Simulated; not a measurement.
# The substitutional impurity La_Li in LiF (Fm-3m) at charge +1

Wanted: the geometry of La_Li at charge +1 in LiF (Fm-3m), and the states that it brings. We take a cell of 54 host atoms with 1 Li taken out and 1 La put in.

Method: plane-wave PAW DFT, PBEsol; relaxation and single points of a defect supercell at fixed charge in a uniform background.

## (1) Set-up

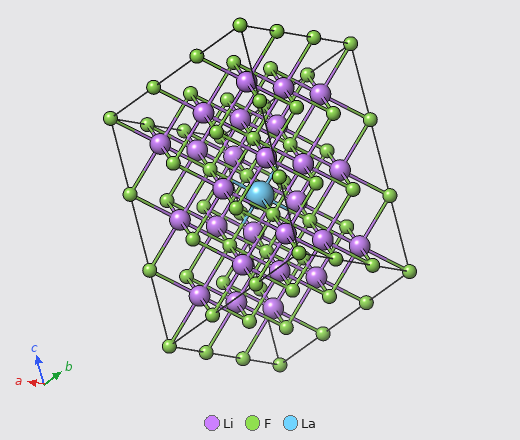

Start, viewed slightly off an axis; lithium purple, fluorine green, lanthanum blue. Bonds to atoms that aren't drawn are left out. Some periodic images of atoms are drawn too.

The cell holds 54 atoms: 26 Li, 27 F and 1 La. Cell: a = 8.499 Å, b = 8.499 Å, c = 8.499 Å, α = 60.0°, β = 60.0°, γ = 60.0°. It derives from LiF (space group Fm-3m). Nearest the centre at fractional (0.667, 0.667, 0.333): La51 at 0.00 Å, F28 at 2.00 Å, F34 at 2.00 Å, F32 at 2.00 Å, F44 at 2.00 Å, F46 at 2.00 Å, F50 at 2.00 Å, Li13 at 2.83 Å. The cell carries charge +1.

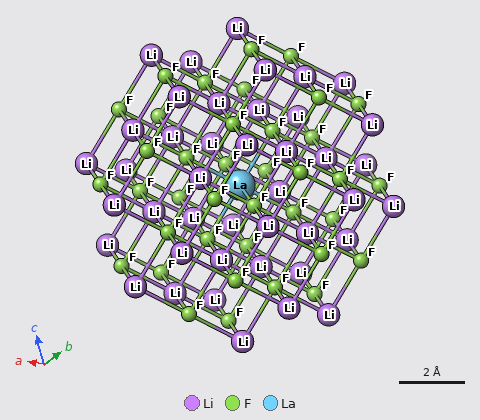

The atoms within 5 Å of the centre.

Coordinates:

```xyz
54
Lattice="0.0000 6.0099 6.0099 6.0099 0.0000 6.0099 6.0099 6.0099 0.0000" Properties=species:S:1:pos:R:3 pbc="T T T"
Li    0.0000    0.0000    0.0000
F     2.0033    2.0033    2.0033
Li    2.0033    2.0033    0.0000
F     4.0066    4.0066    2.0033
Li    4.0066    4.0066    0.0000
F     6.0099    6.0099    2.0033
Li    2.0033    0.0000    2.0033
F     4.0066    2.0033    4.0066
Li    4.0066    2.0033    2.0033
F     6.0099    4.0066    4.0066
Li    6.0099    4.0066    2.0033
F     8.0132    6.0099    4.0066
Li    4.0066    0.0000    4.0066
F     6.0099    2.0033    6.0099
Li    6.0099    2.0033    4.0066
F     8.0132    4.0066    6.0099
Li    8.0132    4.0066    4.0066
F    10.0165    6.0099    6.0099
Li    0.0000    2.0033    2.0033
F     2.0033    4.0066    4.0066
Li    2.0033    4.0066    2.0033
F     4.0066    6.0099    4.0066
Li    4.0066    6.0099    2.0033
F     6.0099    8.0132    4.0066
Li    2.0033    2.0033    4.0066
F     4.0066    4.0066    6.0099
Li    4.0066    4.0066    4.0066
F     6.0099    6.0099    6.0099
Li    6.0099    6.0099    4.0066
F     8.0132    8.0132    6.0099
Li    4.0066    2.0033    6.0099
F     6.0099    4.0066    8.0132
Li    6.0099    4.0066    6.0099
F     8.0132    6.0099    8.0132
Li    8.0132    6.0099    6.0099
F    10.0165    8.0132    8.0132
Li    0.0000    4.0066    4.0066
F     2.0033    6.0099    6.0099
Li    2.0033    6.0099    4.0066
F     4.0066    8.0132    6.0099
Li    4.0066    8.0132    4.0066
F     6.0099   10.0165    6.0099
Li    2.0033    4.0066    6.0099
F     4.0066    6.0099    8.0132
Li    4.0066    6.0099    6.0099
F     6.0099    8.0132    8.0132
Li    6.0099    8.0132    6.0099
F     8.0132   10.0165    8.0132
Li    4.0066    4.0066    8.0132
F     6.0099    6.0099   10.0165
La    6.0099    6.0099    8.0132
F     8.0132    8.0132   10.0165
Li    8.0132    8.0132    8.0132
F    10.0165   10.0165   10.0165
```

Known beforehand: the electronic dielectric constant, 2.09, and the static one, 9.46, from a response run on this crystal (DFPT, PBEsol) at that run's own cell.

The cell's shortest repeat is 8.5 Å.

The total moment is held at 1 μB.

## (2) Geometry, PBEsol

Each atom starts 0.05 Å or so off its site in a random direction: a symmetric start keeps its symmetry, and would miss off-centre moves and Jahn–Teller distortions. Forces are taken at one point at (¼, ¼, ¼). The cell holds 1 electron fewer than the neutral one, with a uniform background that keeps it neutral on the whole. The electron count is odd, so at least one spin is unpaired; this run locks the moment at 1 μB.

Input file qp1_M1.relax/input.yaml:

```yaml
crystal:
  lattice:
    - [0.0, 2.00329385, 2.00329385]
    - [2.00329385, 0.0, 2.00329385]
    - [2.00329385, 2.00329385, 0.0]
  atoms:
    - { symbol: Li, position: [0.0, 0.0, 0.0] }
    - { symbol: F, position: [0.5, 0.5, 0.5] }
  supercell: [3, 3, 3]
  defects: [{ substitution: { at: 50, symbol: La } }]
total_charge: 1
basis:
  ecutwfc: 420
  xc_grid: 2
hamiltonian:
  xc: pbesol
  pseudopotentials: { kind: paw, paw: { folder: soft_1 }, xc_functional: pbe }
kpoints:
  mp_grid: { grid: [1, 1, 1], shift: [0.25, 0.25, 0.25] }
magnetization:
  spin_polarized: true
  initial_magnetization: 1
  spin_locking: { lock_magnetization: hard }
scf:
  occupations: { method: fixed }
  max_iter: 80
output:
  forces: true
  charged_corrections: { epsilon: 2.09, static_epsilon: 9.46 }
relax:
  f_tol: 0.02
  max_steps: 80
  random_displacement: { amplitude: 0.05, seed: 2958 }
checkpoint:
  write: "../qp1_M1.relax.run"
  compress: false
  write_wavefunctions: true
  write_every: 100000
```

Command:

```bash
> dft run input.yaml --threads 4 --pin off --max-ram 7536MiB --backend cpu --events-out ev --progress --plain --runs-dir out
```

Numbers of over 12 decimals in the logs are rounded to 6 here.

What it wrote:

```text
[... repeated set-up lines and file paths are left out, and long positions are rounded to six places ...]
Engine: dft, aarch64-unknown-linux-gnu
Pseudopotentials: kind: paw
Pseudopotential: Li, paw, valence charge 3, recommended cutoff 420 eV (normal), soft_1/Li.paw
Pseudopotential: F, paw, valence charge 7, recommended cutoff 420 eV (normal), soft_1/F.paw
Pseudopotential: La, paw, valence charge 11, recommended cutoff 420 eV (normal), soft_1/La.paw
Functional definition: PBEsol
  exchange = pbesol_x
  correlation = pbesol_c
Crystal: 54 atoms, lattice volume = 434.138 Å³
Basis set: ecut = 420 eV, 8441 PW (Γ), exchange–correlation on 120×120×120 points (8 copies of the dense FFT grid, shifted against one another)
Bands: 193, of which v1, the nominal top of the filled ones, is band 139 counted from 1 (138 counted from 0)
Symmetry: 1 space group operations
k-points: 1
Non-local potential: Li, projectors of the file, l = 0: 3, l = 1: 2, l = 2: 1
Non-local potential: F, projectors of the file, l = 0: 2, l = 1: 2, l = 2: 1
Non-local potential: La, projectors of the file, l = 0: 3, l = 1: 2, l = 2: 2, l = 3: 3
PAW form: soft (Blöchl's): semilocal exchange-correlation on the pseudo side does not see the compensation charge
PAW frozen core: F, regenerated for the run's functional, and the local potential with it (the file was generated under x = pbe(κ = 0.804, μ = 0.219515), c = pbe(β = 0.066725))
PAW frozen core: La, regenerated for the run's functional, and the local potential with it (the file was generated under x = pbe(κ = 0.804, μ = 0.219515), c = pbe(β = 0.066725))
PAW one-centre angular grid: Li, 110 points (default); XC on 64 Gauss nodes
PAW one-centre angular grid: F, 110 points (default); XC on 64 Gauss nodes
PAW one-centre angular grid: La, 590 points (default); XC on 64 Gauss nodes
Initial density: superposition of atomic densities (chi_scale 0.1, normalization cell, long waves kept (reshape's long-wave potential 0.23 eV rms))
Starting moments: Σ|m| = 1 μB on 54 of 54 sites
Initial wavefunctions: pseudopotential atomic-orbital guess
Functional: x = pbesol(κ = 0.804, μ = 0.123457), c = pbesol(β = 0.046)
SCF iter   1: F=—  HF=-33151.337597 eV  |F-HF|=—  |Δ(HF+E_count)|=         —  Δρ=1.83e-1 (↑1.81e-1 ↓1.83e-1)  dr2=1.04e3  dr2_m=2.17e-1  M=1.000 μB ∫|m|=1.024 μB  β_m=0.30  ethr=3.10e-3  ⟨swp⟩=4.0  Hψ=1138  notcnv=0  defer=96
preconditioner: auto → Resta (q_TF=auto, 2.531 Å⁻¹)  ε∞=3.3  [insulator: Δε(μ)=0.080 eV  Ē_g=17.420 eV  n_scr=112 (ndim 8)  ℏωp=26.6 eV  f_vac=0.000  ε∞_Penn≈3.3]
spin=Collinear: Resta preconditioning applied to the charge; magnetization (m = ρ↑ − ρ↓) channel mixes plain (no charge-response kernel on spin).
SCF iter   2: F=—  HF=-33160.924731 eV  |F-HF|=—  |Δ(HF+E_count)|=    9.59e0  Δρ=6.72e-2 (↑6.66e-2 ↓6.72e-2)  dr2=7.62e1  dr2_m=4.40e-2  M=1.000 μB ∫|m|=1.005 μB  β_m=0.27  ethr=3.10e-3  ⟨swp⟩=4.0  Hψ=855  notcnv=0  defer=105
SCF iter   3: F=—  HF=-33145.741921 eV  |F-HF|=—  |Δ(HF+E_count)|=    1.52e1  Δρ=4.63e-2 (↑4.51e-2 ↓4.63e-2)  dr2=3.76e1  dr2_m=1.99e-2  M=1.000 μB ∫|m|=1.005 μB  β_m=0.63  ethr=3.10e-3  ⟨swp⟩=3.0  Hψ=650  notcnv=0  defer=104
SCF iter   4: F=—  HF=-33132.177111 eV  |F-HF|=—  |Δ(HF+E_count)|=    1.36e1  Δρ=1.47e-2 (↑1.40e-2 ↓1.47e-2)  dr2=3.50e0  dr2_m=1.24e-2  M=1.000 μB ∫|m|=1.021 μB  β_m=0.76  ethr=3.10e-3  ⟨swp⟩=4.0  Hψ=651  notcnv=0  defer=102
SCF iter   5: F=—  HF=-33131.560906 eV  |F-HF|=—  |Δ(HF+E_count)|=   6.16e-1  Δρ=2.29e-2 (↑2.29e-2 ↓2.96e-3)  dr2=3.59e0  dr2_m=5.12e-1  M=1.000 μB ∫|m|=1.123 μB  β_m=0.81  ethr=1.26e-3  ⟨swp⟩=4.5  Hψ=675  notcnv=0  defer=99
SCF iter   6: F=—  HF=-33131.490213 eV  |F-HF|=—  |Δ(HF+E_count)|=   7.07e-2  Δρ=1.71e-2 (↑1.71e-2 ↓4.68e-3)  dr2=2.82e0  dr2_m=1.90e-1  M=1.000 μB ∫|m|=1.115 μB  β_m=0.90  ethr=1.26e-3  ⟨swp⟩=2.0  Hψ=366  notcnv=0  defer=102
SCF iter   7: F=—  HF=-33131.200759 eV  |F-HF|=—  |Δ(HF+E_count)|=   2.89e-1  Δρ=5.33e-3 (↑5.33e-3 ↓4.87e-3)  dr2=5.17e-1  dr2_m=4.39e-2  M=1.000 μB ∫|m|=1.051 μB  β_m=0.77  ethr=1.02e-3  ⟨swp⟩=3.0  Hψ=451  notcnv=0  defer=101
SCF iter   8: F=—  HF=-33131.188476 eV  |F-HF|=—  |Δ(HF+E_count)|=   1.23e-2  Δρ=4.41e-3 (↑3.40e-3 ↓4.41e-3)  dr2=3.92e-1  dr2_m=2.45e-2  M=1.000 μB ∫|m|=1.048 μB  β_m=0.78  ethr=1.87e-4  ⟨swp⟩=2.0  Hψ=438  notcnv=0  defer=103
SCF iter   9: F=—  HF=-33131.147523 eV  |F-HF|=—  |Δ(HF+E_count)|=   4.10e-2  Δρ=6.72e-3 (↑6.72e-3 ↓2.61e-3)  dr2=2.42e-1  dr2_m=6.08e-2  M=1.000 μB ∫|m|=1.031 μB  β_m=0.67  ethr=1.42e-4  ⟨swp⟩=4.5  Hψ=538  notcnv=0  defer=103
SCF iter  10: F=—  HF=-33131.169524 eV  |F-HF|=—  |Δ(HF+E_count)|=   2.20e-2  Δρ=6.61e-3 (↑6.61e-3 ↓4.53e-4)  dr2=2.38e-1  dr2_m=4.50e-2  M=1.000 μB ∫|m|=1.028 μB  β_m=0.84  ethr=8.75e-5  ⟨swp⟩=3.0  Hψ=639  notcnv=0  defer=105
SCF iter  11: F=—  HF=-33131.138373 eV  |F-HF|=—  |Δ(HF+E_count)|=   3.12e-2  Δρ=2.43e-3 (↑2.43e-3 ↓1.21e-3)  dr2=3.85e-2  dr2_m=4.13e-3  M=1.000 μB ∫|m|=1.029 μB  β_m=0.72  ethr=8.58e-5  ⟨swp⟩=4.5  Hψ=533  notcnv=0  defer=104
SCF iter  12: F=—  HF=-33131.134300 eV  |F-HF|=—  |Δ(HF+E_count)|=   4.07e-3  Δρ=1.71e-3 (↑1.71e-3 ↓3.11e-4)  dr2=1.25e-2  dr2_m=2.82e-3  M=1.000 μB ∫|m|=1.030 μB  β_m=0.67  ethr=1.39e-5  ⟨swp⟩=3.0  Hψ=633  notcnv=0  defer=105
SCF iter  13: F=—  HF=-33131.132604 eV  |F-HF|=—  |Δ(HF+E_count)|=   1.70e-3  Δρ=6.05e-4 (↑6.05e-4 ↓1.25e-4)  dr2=2.22e-3  dr2_m=3.76e-4  M=1.000 μB ∫|m|=1.030 μB  β_m=0.84  ethr=4.51e-6  ⟨swp⟩=3.0  Hψ=581  notcnv=0  defer=104
SCF iter  14: F=—  HF=-33131.133288 eV  |F-HF|=—  |Δ(HF+E_count)|=   6.84e-4  Δρ=2.56e-4 (↑2.56e-4 ↓4.49e-5)  dr2=2.79e-4  dr2_m=6.41e-5  M=1.000 μB ∫|m|=1.030 μB  β_m=0.92  ethr=8.02e-7  ⟨swp⟩=2.5  Hψ=566  notcnv=0  defer=105
SCF iter  15: F=—  HF=-33131.133270 eV  |F-HF|=—  |Δ(HF+E_count)|=   1.89e-5  Δρ=6.15e-5 (↑6.15e-5 ↓6.06e-5)  dr2=3.83e-5  dr2_m=2.35e-7  M=1.000 μB ∫|m|=1.030 μB  β_m=0.78  ethr=1.01e-7  ⟨swp⟩=2.5  Hψ=567  notcnv=0  defer=105
SCF iter  16: F=—  HF=-33131.133260 eV  |F-HF|=—  |Δ(HF+E_count)|=   9.77e-6  Δρ=1.67e-5 (↑1.67e-5 ↓1.16e-5)  dr2=2.19e-6  dr2_m=1.97e-7  M=1.000 μB ∫|m|=1.030 μB  β_m=0.78  ethr=3.61e-9  ⟨swp⟩=3.0  Hψ=1157  notcnv=0
SCF iter  17: F=—  HF=-33131.133259 eV  |F-HF|=—  |Δ(HF+E_count)|=   2.59e-7  Δρ=7.44e-6 (↑7.44e-6 ↓4.92e-6)  dr2=3.98e-7  dr2_m=2.97e-8  M=1.000 μB ∫|m|=1.030 μB  β_m=0.76  ethr=7.89e-10  ⟨swp⟩=3.0  Hψ=840  notcnv=0
SCF iter  18: F=—  HF=-33131.133259 eV  |F-HF|=—  |Δ(HF+E_count)|=   2.51e-8  Δρ=1.26e-5 (↑1.26e-5 ↓1.47e-6)  dr2=8.77e-7  dr2_m=1.55e-7  M=1.000 μB ∫|m|=1.030 μB  β_m=0.75  ethr=1.44e-10  ⟨swp⟩=3.0  Hψ=695  notcnv=0  recentre
[...]
[... the SCF cycles and remarks between the steps are left out from here to the last step ...]
relax step   2: F+E_penalty+E_count = -33136.10717041 eV  Δ(F+E_penalty+E_count) = -4.974e0 eV  max|allowed force component| = 1.878e0 eV/Å  Δτ_max = 0.1972 Å  (8 SCF iters, dr2 threshold 1.00e-4 eV, accepted)
relax step   3: F+E_penalty+E_count = -33137.17094250 eV  Δ(F+E_penalty+E_count) = -1.064e0 eV  max|allowed force component| = 3.345e-1 eV/Å  Δτ_max = 0.0948 Å  (9 SCF iters, dr2 threshold 1.00e-4 eV, accepted)
relax step   4: F+E_penalty+E_count = -33137.12605672 eV  Δ(F+E_penalty+E_count) = +4.489e-2 eV  max|allowed force component| = 4.141e-1 eV/Å  Δτ_max = 0.2000 Å  (8 SCF iters, dr2 threshold 6.99e-6 eV, rejected (line search))
relax step   5: F+E_penalty+E_count = -33137.38614471 eV  Δ(F+E_penalty+E_count) = -2.152e-1 eV  max|allowed force component| = 7.036e-2 eV/Å  Δτ_max = 0.0739 Å  (10 SCF iters, accepted)
relax step   6: F+E_penalty+E_count = -33137.39585796 eV  Δ(F+E_penalty+E_count) = -9.713e-3 eV  max|allowed force component| = 5.271e-2 eV/Å  Δτ_max = 0.0278 Å  (7 SCF iters, accepted)
relax step   7: F+E_penalty+E_count = -33137.39947256 eV  Δ(F+E_penalty+E_count) = -3.615e-3 eV  max|allowed force component| = 2.067e-2 eV/Å  Δτ_max = 0.0105 Å  (8 SCF iters, accepted)
SCF iter   1: F=—  HF=-33137.399715 eV  |F-HF|=—  |Δ(HF+E_count)|=         —  Δρ=4.55e-4 (↑4.55e-4 ↓4.07e-4)  dr2=1.69e-3  dr2_m=7.80e-5  M=1.000 μB ∫|m|=1.034 μB  β_m=0.30  ethr=5.64e-6  ⟨swp⟩=4.0  Hψ=668  notcnv=0  defer=105
SCF iter   2: F=—  HF=-33137.399827 eV  |F-HF|=—  |Δ(HF+E_count)|=   1.12e-4  Δρ=2.98e-4 (↑2.98e-4 ↓2.90e-4)  dr2=7.37e-4  dr2_m=2.37e-5  M=1.000 μB ∫|m|=1.034 μB  β_m=0.57  ethr=6.09e-7  ⟨swp⟩=1.0  Hψ=402  notcnv=0  defer=98
SCF iter   3: F=—  HF=-33137.399982 eV  |F-HF|=—  |Δ(HF+E_count)|=   1.55e-4  Δρ=5.70e-5 (↑5.56e-5 ↓5.70e-5)  dr2=3.90e-5  dr2_m=6.72e-7  M=1.000 μB ∫|m|=1.034 μB  β_m=0.70  ethr=2.66e-7  ⟨swp⟩=2.0  Hψ=446  notcnv=0  defer=99
SCF iter   4: F=—  HF=-33137.400578 eV  |F-HF|=—  |Δ(HF+E_count)|=   5.96e-4  Δρ=2.53e-5 (↑2.53e-5 ↓2.33e-5)  dr2=5.97e-6  dr2_m=8.79e-8  M=1.000 μB ∫|m|=1.034 μB  β_m=0.65  ethr=1.41e-8  ⟨swp⟩=2.0  Hψ=509  notcnv=0  defer=96
SCF iter   5: F=—  HF=-33137.400578 eV  |F-HF|=—  |Δ(HF+E_count)|=   7.39e-7  Δρ=6.68e-6 (↑6.63e-6 ↓6.68e-6)  dr2=4.44e-7  dr2_m=1.43e-8  M=1.000 μB ∫|m|=1.034 μB  β_m=0.82  ethr=2.16e-9  ⟨swp⟩=2.0  Hψ=513  notcnv=0  defer=96
SCF iter   6: F=-33137.400578 eV  HF=-33137.400578 eV  |F-HF|=1.28e-8  |Δ(HF+E_count)|=   3.28e-7  Δρ=1.64e-6 (↑1.57e-6 ↓1.64e-6)  dr2=3.55e-8  dr2_m=2.67e-10  M=1.000 μB ∫|m|=1.034 μB  ethr=3.61e-11  ⟨swp⟩=4.0  Hψ=980  notcnv=0
SCF 8 converged in 6 iterations: F = -33137.400578 eV  dr2 = 3.55e-8
relax step   8: F+E_penalty+E_count = -33137.40057785 eV  Δ(F+E_penalty+E_count) = -1.105e-3 eV  max|allowed force component| = 1.956e-2 eV/Å  Δτ_max = 0.0096 Å  (6 SCF iters, accepted)
NSCF: frozen V_eff on 1 k-points
the band table was solved once a step of the walk had ended and its energy, with any forces and stress, was formed, with the checks that follow a solve (1835 applications of the Hamiltonian). They found nothing against the state; [...]
SCF converged after 6 iterations
Stability checked in part: among states of this total moment the steps that led to this state did not find it unstable. No probe was made; neither looks for a lower state of another moment (fixed_total_moment; see scf.lower_state_search)
Magnetization: 1.0000 μB (139.0000 up, 138.0000 down)
Absolute magnetization: 1.0355 μB (∫|ρ↑−ρ↓|, with the PAW one-centre terms)
Spin contamination: 0.0016 ħ² per cell (⟨S²⟩ above its minimum at these occupations)
Per-site moments (μB) at R_I (Å): [(3.58784268234863e-5, 0.747756), (7.581354707373239e-5, 0.780900), (0.000335207, 0.818663), [... 51 left out ...]
Free energy (F): -33137.400578 eV
Harris-Foulkes:  -33137.400578 eV  (|F-HF|=1.28e-8)
Internal energy: -33137.400578 eV  (E = F + TS)
E sigma→0 (E₀):  -33137.400578 eV
Fermi energy:    9.314214 (↑ 9.314214, ↓ 1.988590) eV
--- Per-component energies (eV) ---
  E_band       = -2912.778419
  E_kinetic    = 6010.333900
  E_local      = -17369.733712  (includes V_loc(G=0)·N_el)
  E_nonlocal   = 1949.502896
  E_hartree    = 6048.684226
  E_xc         = -2450.876186
  E_vxc        = -3127.880348  (∫ρ·V_xc dr)
  E_paw        = -11271.955229  (= ΣΔE_a)
  E_vpaw       = -2472.397524  (= ΣTr[D̂ρ^β])
  E_aug_tail   = 0.026099  (compensation charges beyond the density's cutoff)
  E_ewald      = -16054.697561
  E_core_change = 1.314988  (= ΣΔE_core)
  E_smearing   = -0.000000  (= −TS)
  E_closure    = 0.000000  (closes the sum)
  E_deformation_potential = 16.998532  (in the stress; not in F)
  Σ components = -33137.400578   (vs F -33137.400578, Δ=0.00e0)
--- Forces (eV/Å), atoms counted from 1 ---
  atom   1  Li     0.00253497     0.00031094     0.00032222
  atom   2  F      0.00329898    -0.00001779     0.00009271
  [... 25 atoms left out ...]
  atom  28  F     -0.00180051    -0.00587926     0.00022574
  [... 3 atoms left out ...]
  atom  32  F     -0.00313256    -0.00354655    -0.00189480
  [... 1 atom left out ...]
  atom  34  F     -0.00120454    -0.00416282    -0.00389107
  atom  35  Li     0.00296386    -0.00075299    -0.00202160
  [... 8 atoms left out ...]
  atom  44  F     -0.00264851    -0.00931256    -0.00924804
  [... 1 atom left out ...]
  atom  46  F     -0.00515601    -0.00073494    -0.00732978
  atom  47  Li    -0.00006583     0.00580548    -0.00014478
  [... 2 atoms left out ...]
  atom  50  F     -0.00394595    -0.00590265     0.00218402
  atom  51  La     0.01605471     0.01955841     0.01067864
  [... 1 atom left out ...]
  atom  53  Li    -0.00054532     0.00258589     0.00556586
  [... 1 atom left out ...]
  max |Σ_I F_I| component: 5.79e-5 eV/Å
--- Charged-cell corrections in eV (Makov–Payne, q = +1.000 e, ε = 9.460) ---
  F (periodic)     = -33137.400578  (uncorrected; the corrections below are reported, never added to it)
  E_corr1          = +0.290309  (monopole, q²α_M/2εL)
  F Makov-Payne    = -33137.110268  (F + E_corr1; no measured alignment; for a localised charge, not one spread in a band: unchecked)
  no potential alignment in this run, which stands beside a crystal: run the host's input off dft write-host-input, and read the two finished runs by dft place-levels (neither reads a slab, a wire or a sheet, whose cell leaves a vacuum)
--- Band table (eV) ---
  k-point 0 ↑: bands = ["-38.3183", "-38.3063", "-38.3051", "-38.2843", [... 185 left out ...] "18.3700", "18.3777", "18.5585", "18.5607"]
  k-point 0 ↓: bands = ["-38.3040", "-38.2923", "-38.2908", "-38.2688", [... 185 left out ...] "18.5527", "18.5574", "18.6357", "18.6373"]
--- Relaxed structure (8 steps of the walk, 7 accepted, 0 SCFs on fresh bases) ---
  F+E_penalty+E_count = -33137.40057785 eV   max|allowed force component| = 1.956e-2 eV/Å
  atoms:
    - { symbol: Li, position: [0.005912, 0.007214, -0.006747] }
    - { symbol: F, position: [0.165784, 0.167003, 0.166759] }
    [... 25 atoms left out ...]
    - { symbol: F, position: [0.476719, 0.477217, 0.544707] }
    [... 3 atoms left out ...]
    - { symbol: F, position: [0.475840, 0.878305, 0.144256] }
    [... 1 atom left out ...]
    - { symbol: F, position: [0.458073, 0.856482, 0.524034] }
    - { symbol: Li, position: [0.312993, 0.667196, 0.687249] }
    [... 8 atoms left out ...]
    - { symbol: F, position: [0.877676, 0.477422, 0.144720] }
    [... 1 atom left out ...]
    - { symbol: F, position: [0.855391, 0.460387, 0.523235] }
    - { symbol: Li, position: [0.665731, 0.314490, 0.687154] }
    [... 2 atoms left out ...]
    - { symbol: F, position: [0.855897, 0.856561, 0.126591] }
    - { symbol: La, position: [0.665174, 0.667321, 0.333113] }
    [... 1 atom left out ...]
    - { symbol: Li, position: [0.668000, 0.669687, 0.683199] }
    [... 1 atom left out ...]
```

Elapsed: 86 s, on 4 threads of Arm Neoverse V1, shared host; peak memory 1.3 GiB; 5.5 min of CPU time.

[end of part 1 of 2]

[Logs are printed without paths, hosts, clocks, repeated set-up lines and the standing remarks that a program may print on its own settings, such as how far it seeks lower states.]

[Hosts, paths, dates, database ids (printed as entryN), source tags and the programs' standing remarks are cut or masked in the printed files.]

[A defect's name tells the site on which it was built; relaxed atoms can leave that site.]

[For some hosts the program warned that the k-mesh of the response run may be too coarse for force constants and the static dielectric constant; such warnings are not shown here.]
